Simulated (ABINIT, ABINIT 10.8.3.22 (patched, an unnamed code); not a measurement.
# BeSe (F-43m): bands and cutoff in G0W0 with ABINIT

Aim: raise bands and screening cutoff together for BeSe (F-43m) and follow gap and time.

Main program and level: ABINIT 10.8.3.22 (patched build); PBE and many-body steps on it, plane waves.

The database entry behind the starting cell differs from later determinations by our own check (about 1.3 % short), so it need not match the best structure at ambient conditions.

**1. Starting point**

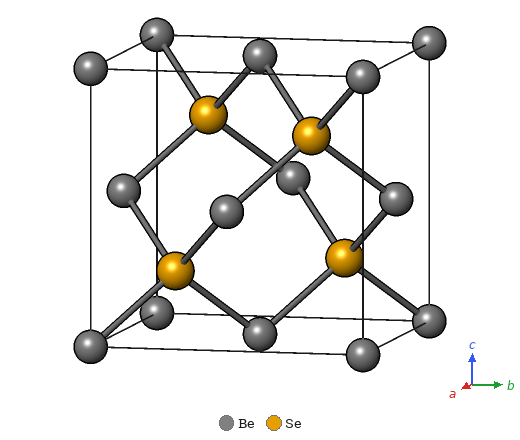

The cell as given, slightly off an axis (beryllium grey, selenium orange). This picture shows the conventional cell, with its axes. Bonds to atoms that aren't drawn are left out. Some periodic images of atoms are drawn too.

The cell and positions come from the Crystallography Open Database and are kept as given unless a step says otherwise.

**2. Empty states on the mesh, 4×4×4 mesh, 91 bands**

This step: ABINIT 10.8.3.22 (patched build); DFT, PBE, plane waves, norm-conserving pseudopotentials.

The sums over transitions need many empty states on a uniform mesh; this step solves for them.

run.abi reads:

```
acell 3*1.0 Angstrom
rprim 
  -0.000000000000 2.535000000000 2.535000000000
  2.535000000000 0.000000000000 2.535000000000
  2.535000000000 2.535000000000 -0.000000000000
ntypat 2
znucl 4 34
natom 2
typat 1 2
xred 
  0.000000000000 0.000000000000 0.000000000000
  0.250000000000 0.250000000000 0.250000000000
pp_dirpath "pseudos"
pseudos "Be.upf, Se.upf"
ecut 39
ngkpt 4 4 4
nshiftk 1
shiftk 0 0 0
kptopt 1
chksymbreak 0
iscf -2
irdden 1
istwfk *1
nband 91
nbdbuf 8
tolwfr 1e-09
nstep 60
prtvol 0
indata_prefix "in"
outdata_prefix "out"
tmpdata_prefix "tmp"
```

The run is started by

```
$ abinit run.abi > log
```

Numbers of over 12 decimals in the logs are rounded to 6 here.

The log of the run:

```text
.Version 10.8.3.22 of ABINIT. v10.8.2 released Aug 2026.

 Symmetries : space group F-4 3 m (#216); Bravais cF (face-center cubic)
[... echo of the input left out ...]
== DATASET  1 ==================================================================
-   mpi_nproc: 1, omp_nthreads: -1 (-1 if OMP is not activated)

--- !DatasetInfo
iteration_state: {dtset: 1, }
dimensions: {natom: 2, nkpt: 8, mband: 91, nsppol: 1, nspinor: 1, nspden: 1, mpw: 2637, }
cutoff_energies: {ecut:  39.0, pawecutdg:  -1.0, }
[...]
3.40778    3.40778    3.43619    3.43619    3.43619    3.61448    3.61448    3.61765
   3.61765    3.61765    3.70967    3.70967    3.70967    3.82216    3.82365    3.82843
   3.82917    3.83013    3.84854
 prteigrs : prtvol=0 or 1, do not print more k-points.

== END DATASET(S) ==============================================================
================================================================================

 -outvars: echo values of variables after computation  --------
            nband          91
             nkpt           8
          spgroup         216
 [... the other variables as echoed above ...]

 Calculation completed.
```

It took 47 s on 1 MPI rank of Arm Neoverse V1, shared host; peak memory 0.09 GiB.

Numbers from this step:

```
gap                                                           : 2.536 eV
k of the valence top                                          : 0, 0, 0
k of the conduction bottom                                    : 0.5, 0.5, 0
least direct gap                                              : 4.698 eV
k points computed                                             : 8
lowest point of the top converged band, above the valence top : 89.3829 eV
```

On this mesh the gap is 2.536 eV.

The density comes from a self-consistent run that is not shown.

**3. Screening, 4×4×4 mesh, 19 bands, screening to 62.6 eV**

The RPA dielectric matrix is built and inverted for each q.

This step: RPA screening on PBE, plane waves, norm-conserving pseudopotentials.

Edit run.abi of step 2 so:

```diff
@@ -20,10 +20,11 @@
 chksymbreak 0
-iscf -2
-irdden 1
 istwfk *1
-nband 91
-nbdbuf 8
-tolwfr 1e-09
-nstep 60
-prtvol 0
+occopt 1
+irdwfk 1
+optdriver 3
+nband 19
+ecuteps 2.3
+inclvkb 2
+awtr 1
+symchi 1
 indata_prefix "in"
```

The run is started by

```
$ abinit run.abi > log
```

The log of the run:

```text
.Version 10.8.3.22 of ABINIT. v10.8.2 released Aug 2026.

 Symmetries : space group F-4 3 m (#216); Bravais cF (face-center cubic)
[... echo of the input left out ...]
== DATASET  1 ==================================================================
-   mpi_nproc: 1, omp_nthreads: -1 (-1 if OMP is not activated)

--- !DatasetInfo
iteration_state: {dtset: 1, }
dimensions: {natom: 2, nkpt: 8, mband: 19, nsppol: 1, nspinor: 1, nspden: 1, mpw: 2637, }
cutoff_energies: {ecut:  39.0, pawecutdg:  -1.0, }
electrons: {nelect:   2.00000000E+01, charge:   0.00000000E+00, occopt:   1.00000000E+00, tsmear:   1.00000000E-02, }

 SCREENING: Calculation of the susceptibility and dielectric matrices

 Based on a program developped by R.W. Godby, V. Olevano, G. Onida, and L. Reining.
 Incorporated in ABINIT by V. Olevano, G.-M. Rignanese, and M. Torrent.
.Using double precision arithmetic ; gwpc =  8

[... cell and pseudopotentials left out ...]
--------------------------------------------------------------------------------

 ==== K-mesh for the wavefunctions ====
 Number of points in the irreducible wedge :     8
[... list of points left out ...]
 Together with 24 symmetry operations and time-reversal symmetry
 yields    64 points in the full Brillouin Zone.

 ==== Q-mesh for the screening function ====
 Number of points in the irreducible wedge :     8
[... list of points left out ...]
 Together with 24 symmetry operations and time-reversal symmetry
 yields    64 points in the full Brillouin Zone.

 setmesh: FFT mesh size selected  =    24x   24x   24
          total number of points  =        13824

 vcoul_init : cutoff-mode = AUXILIARY_FUNCTION
 q-points for optical limit:   1
     1)      0.000010    0.000020    0.000030

- screening: taking advantage of time-reversal symmetry
- Maximum band index for partially occupied states nbvw = 10
- Remaining bands to be divided among processors   nbcw = 9
- Number of bands treated by each node ~9

 Number of electrons calculated from density =   20.0000; Expected =   20.0000
 average of density, n =  0.090964
 r_s =    1.3794
 omega_plasma =   29.0931 [eV]

 calculating chi0 at frequencies [eV] :
  1    0.000000E+00    0.000000E+00
  2    0.000000E+00    2.909312E+01

--------------------------------------------------------------------------------
  q-point number  1        q = ( 0.000000, 0.000000, 0.000000) [r.l.u.]
--------------------------------------------------------------------------------
[... chi0 elements left out ...]
 For q-point:  0.000010 0.000020 0.000030
  dielectric constant =   7.0160
  dielectric constant without local fields =   7.8423

  Average fulfillment of the sum rule on Im[epsilon] for q-point    1 :     15.05  [%]
[... wings left out ...]
  q-point number  2        q = ( 0.250000, 0.000000, 0.000000) [r.l.u.]
--------------------------------------------------------------------------------
[... chi0 elements left out ...]
  Average fulfillment of the sum rule on Im[epsilon] for q-point    2 :     36.14  [%]

 [... 6 further q-points ...]
```

Run time: 4.9 s. Hardware: 1 MPI rank; peak memory 0.15 GiB.

Numbers from this step:

| Quantity | Value |
| --- | --- |
| ε∞ with local fields, on this mesh, along the program's q direction | 7.016 |
| the same without local fields | 7.842 |
| plasma frequency | 29.09 eV |
| plane waves in the screening matrix | 27 |

Local fields lower ε∞ by 11 %. On a Γ-centred mesh this coarse the value itself is usually too large, while a short band sum pulls it down.

**4. 19 bands, 62.6 eV**

The self-energy is evaluated for the states that the input lists, and the levels follow from it, in one-shot runs by the linearised quasiparticle equation.

This step: G0W0 on PBE, plane waves, norm-conserving pseudopotentials.

Edit run.abi of step 3 so:

```diff
@@ -23,8 +23,17 @@
 irdwfk 1
-optdriver 3
+optdriver 4
 nband 19
+gwcalctyp 0
+ecutsigx 39
+symsigma 1
+nkptgw 2
+kptgw 
+  0.0000000000 0.0000000000 0.0000000000
+  0.5000000000 0.5000000000 0.0000000000
+bdgw 
+  8 14
+  9 12
 ecuteps 2.3
-inclvkb 2
-awtr 1
-symchi 1
+irdscr 1
+ppmodel 1
 indata_prefix "in"
```

The run is started by

```
$ abinit run.abi > log
```

The log of the run:

```text
.Version 10.8.3.22 of ABINIT. v10.8.2 released Aug 2026.

 Symmetries : space group F-4 3 m (#216); Bravais cF (face-center cubic)
[... echo of the input left out ...]
== DATASET  1 ==================================================================
-   mpi_nproc: 1, omp_nthreads: -1 (-1 if OMP is not activated)

--- !DatasetInfo
iteration_state: {dtset: 1, }
dimensions: {natom: 2, nkpt: 8, mband: 19, nsppol: 1, nspinor: 1, nspden: 1, mpw: 2637, }
cutoff_energies: {ecut:  39.0, pawecutdg:  -1.0, }
electrons: {nelect:   2.00000000E+01, charge:   0.00000000E+00, occopt:   1.00000000E+00, tsmear:   1.00000000E-02, }

 SIGMA: Calculation of the GW corrections

 Based on a program developped by R.W. Godby, V. Olevano, G. Onida, and L. Reining.
 Incorporated in ABINIT by V. Olevano, G.-M. Rignanese, and M. Torrent.
.Using double precision arithmetic ; gwpc =  8

[... cell and pseudopotentials left out ...]
--------------------------------------------------------------------------------

 ==== K-mesh for the wavefunctions ====
 Number of points in the irreducible wedge :     8
[... list of points left out ...]
 Together with 24 symmetry operations and time-reversal symmetry
 yields    64 points in the full Brillouin Zone.

 ==== Q-mesh for screening function ====
 Number of points in the irreducible wedge :     8
[... list of points left out ...]
 Together with 24 symmetry operations and time-reversal symmetry
 yields    64 points in the full Brillouin Zone.

 vcoul_init : cutoff-mode = AUXILIARY_FUNCTION
 q-points for optical limit:   1
     1)      0.000010    0.000020    0.000030
 setmesh: FFT mesh size selected  =    40x   40x   40
          total number of points  =        64000

 Number of electrons calculated from density =   20.0000; Expected =   20.0000
 average of density, n =  0.090964
 r_s =    1.3794
 omega_plasma =   29.0931 [eV]

 === KS Band Gaps ===
  >>>> For spin  1
   Minimum direct gap =   4.6980 [eV], located at k-point      :   0.0000  0.0000  0.0000
   Fundamental gap    =   2.5364 [eV], Top of valence bands at :   0.0000  0.0000  0.0000
                                       Bottom of conduction at :   0.5000  0.5000  0.0000
 SIGMA fundamental parameters:
 PLASMON POLE MODEL  1
 number of plane-waves for SigmaX                 2637
 number of plane-waves for SigmaC and W             27
 number of plane-waves for wavefunctions          2637
 number of bands                                    19
 number of independent spin polarizations            1
 number of spinorial components                      1
 number of k-points in IBZ                           8
 number of q-points in IBZ                           8
 number of symmetry operations                      24
 number of k-points in BZ                           64
 number of q-points in BZ                           64
 number of frequencies for dSigma/dE                 9
 frequency step for dSigma/dE [eV]                0.25
 number of omega for Sigma on real axis              0
 max omega for Sigma on real axis  [eV]           0.00
 zcut for avoiding poles [eV]                     0.10

 EPSILON^-1 parameters (SCR file):
 dimension of the eps^-1 matrix on file             27
 dimension of the eps^-1 matrix used                27
 number of plane-waves for wavefunctions          2637
 number of bands                                    19
 number of q-points in IBZ                           8
 number of frequencies                               2
 number of real frequencies                          1
 number of imag frequencies                          1

 matrix elements of self-energy operator (all in [eV])

 Perturbative Calculation

--- !SelfEnergy_ee
iteration_state: {dtset: 1, }
kpoint     : [   0.000,    0.000,    0.000, ]
spin       : 1
KS_gap     :    4.698
QP_gap     :    6.461
Delta_QP_KS:    1.763
data: !SigmaeeData |
     Band     E0 <VxcDFT>   SigX SigC(E0)      Z dSigC/dE  Sig(E)    E-E0       E
        8   4.095 -14.348 -18.023   2.778   0.823  -0.215 -15.087  -0.739   3.355
        9   4.095 -14.348 -18.023   2.778   0.823  -0.215 -15.087  -0.739   3.355
       10   4.095 -14.348 -18.023   2.778   0.823  -0.215 -15.087  -0.739   3.355
       11   8.793 -12.390  -7.761  -3.392   0.828  -0.208 -11.366   1.024   9.816
       12   9.119 -10.924  -5.780  -3.123   0.826  -0.211  -9.255   1.668  10.787
       13   9.119 -10.924  -5.780  -3.123   0.826  -0.211  -9.255   1.668  10.787
       14   9.119 -10.924  -5.780  -3.123   0.826  -0.211  -9.255   1.668  10.787

--- !SelfEnergy_ee
iteration_state: {dtset: 1, }
kpoint     : [   0.500,    0.500,    0.000, ]
spin       : 1
KS_gap     :    5.347
QP_gap     :    7.171
Delta_QP_KS:    1.825
data: !SigmaeeData |
     Band     E0 <VxcDFT>   SigX SigC(E0)      Z dSigC/dE  Sig(E)    E-E0       E
        9   1.285 -12.815 -17.053   3.200   0.804  -0.244 -13.649  -0.835   0.450
       10   1.285 -12.815 -17.053   3.200   0.804  -0.244 -13.649  -0.835   0.450
       11   6.631  -9.438  -5.262  -2.992   0.836  -0.197  -8.448   0.990   7.621
       12   8.295 -10.266  -5.601  -3.021   0.832  -0.202  -8.898   1.368   9.663

== END DATASET(S) ==============================================================
================================================================================

 -outvars: echo values of variables after computation  --------
           etotal      0.0000000000E+00
            nband          19
             nkpt           8
          spgroup         216
 [... the other variables as echoed above ...]

 Calculation completed.
```

It took 3.2 s on 1 MPI rank; peak memory 0.17 GiB.

This step gave:

```
G0W0 gap on the points computed              : 4.266 eV
starting gap on the mesh                     : 2.536 eV
k of the valence top                         : 0, 0, 0
k of the conduction bottom                   : 0.5, 0.5, 0
Z at the valence top                         : 0.823
Z at the conduction bottom                   : 0.836
least direct G0W0 gap on the computed points : 6.461 eV
```

The gap on the mesh goes from 2.54 eV to 4.27 eV, a correction of +1.73 eV.

**5. Screening, 4×4×4 mesh, 40 bands, screening to 114.3 eV**

This step: RPA screening on PBE, plane waves, norm-conserving pseudopotentials.

Edit run.abi of step 4 so:

```diff
@@ -23,17 +23,8 @@
 irdwfk 1
-optdriver 4
-nband 19
-gwcalctyp 0
-ecutsigx 39
-symsigma 1
-nkptgw 2
-kptgw 
-  0.0000000000 0.0000000000 0.0000000000
-  0.5000000000 0.5000000000 0.0000000000
-bdgw 
-  8 14
-  9 12
-ecuteps 2.3
-irdscr 1
-ppmodel 1
+optdriver 3
+nband 40
+ecuteps 4.2
+inclvkb 2
+awtr 1
+symchi 1
 indata_prefix "in"
```

The run is started by

```
$ abinit run.abi > log
```

The log of the run:

```text
.Version 10.8.3.22 of ABINIT. v10.8.2 released Aug 2026.

 Symmetries : space group F-4 3 m (#216); Bravais cF (face-center cubic)
[... echo of the input left out ...]
== DATASET  1 ==================================================================
-   mpi_nproc: 1, omp_nthreads: -1 (-1 if OMP is not activated)

--- !DatasetInfo
iteration_state: {dtset: 1, }
dimensions: {natom: 2, nkpt: 8, mband: 40, nsppol: 1, nspinor: 1, nspden: 1, mpw: 2637, }
cutoff_energies: {ecut:  39.0, pawecutdg:  -1.0, }
electrons: {nelect:   2.00000000E+01, charge:   0.00000000E+00, occopt:   1.00000000E+00, tsmear:   1.00000000E-02, }

 SCREENING: Calculation of the susceptibility and dielectric matrices

 Based on a program developped by R.W. Godby, V. Olevano, G. Onida, and L. Reining.
 Incorporated in ABINIT by V. Olevano, G.-M. Rignanese, and M. Torrent.
.Using double precision arithmetic ; gwpc =  8

[... cell and pseudopotentials left out ...]
--------------------------------------------------------------------------------

 ==== K-mesh for the wavefunctions ====
 Number of points in the irreducible wedge :     8
[... list of points left out ...]
 Together with 24 symmetry operations and time-reversal symmetry
 yields    64 points in the full Brillouin Zone.

 ==== Q-mesh for the screening function ====
 Number of points in the irreducible wedge :     8
[... list of points left out ...]
 Together with 24 symmetry operations and time-reversal symmetry
 yields    64 points in the full Brillouin Zone.

 setmesh: FFT mesh size selected  =    25x   25x   25
          total number of points  =        15625

 vcoul_init : cutoff-mode = AUXILIARY_FUNCTION
 q-points for optical limit:   1
     1)      0.000010    0.000020    0.000030

- screening: taking advantage of time-reversal symmetry
- Maximum band index for partially occupied states nbvw = 10
- Remaining bands to be divided among processors   nbcw = 30
- Number of bands treated by each node ~30

 Number of electrons calculated from density =   20.0000; Expected =   20.0000
 average of density, n =  0.090964
 r_s =    1.3794
 omega_plasma =   29.0931 [eV]

 calculating chi0 at frequencies [eV] :
  1    0.000000E+00    0.000000E+00
  2    0.000000E+00    2.909312E+01

--------------------------------------------------------------------------------
  q-point number  1        q = ( 0.000000, 0.000000, 0.000000) [r.l.u.]
--------------------------------------------------------------------------------
[... chi0 elements left out ...]
 For q-point:  0.000010 0.000020 0.000030
  dielectric constant =   6.8958
  dielectric constant without local fields =   7.8753

  Average fulfillment of the sum rule on Im[epsilon] for q-point    1 :     40.19  [%]
[... wings left out ...]
  q-point number  2        q = ( 0.250000, 0.000000, 0.000000) [r.l.u.]
--------------------------------------------------------------------------------
[... chi0 elements left out ...]
  Average fulfillment of the sum rule on Im[epsilon] for q-point    2 :     51.61  [%]

 [... 6 further q-points ...]
```

Elapsed: 15 s, on 1 MPI rank; peak memory 0.16 GiB.

Numbers from this step:

```yaml
eps_infinity_with_local_fields_on_this_mesh_along_the_program_s_q_direction: 6.896
the_same_without_local_fields: 7.875
plasma_frequency: 29.09 eV
plane_waves_in_the_screening_matrix: 89
```

[end of part 1 of 2]

[Paths, hosts, dates, memory and timing lines, banners, echoed tables and standing remarks are left out of the program output.]

[Logs are printed without paths, hosts, clocks, repeated set-up lines and the standing remarks that a program may print on its own settings, such as how far it seeks lower states.]

[Runs of the session that timed out or met a known fault of the program may be left out.]

[Hosts, paths, dates, database ids (printed as entryN), source tags and the programs' standing remarks are cut or masked in the printed files.]

[G0W0 gaps are taken among the corrected bands and points alone; a level outside them can change the order at an edge.]

[Where the unnamed code stands beside ABINIT at settings called matched, ABINIT's density can come from a denser mesh and the files from another edition; pairs whose starting gaps differed by over 0.03 eV were left out, so agreement reads better than it is.]
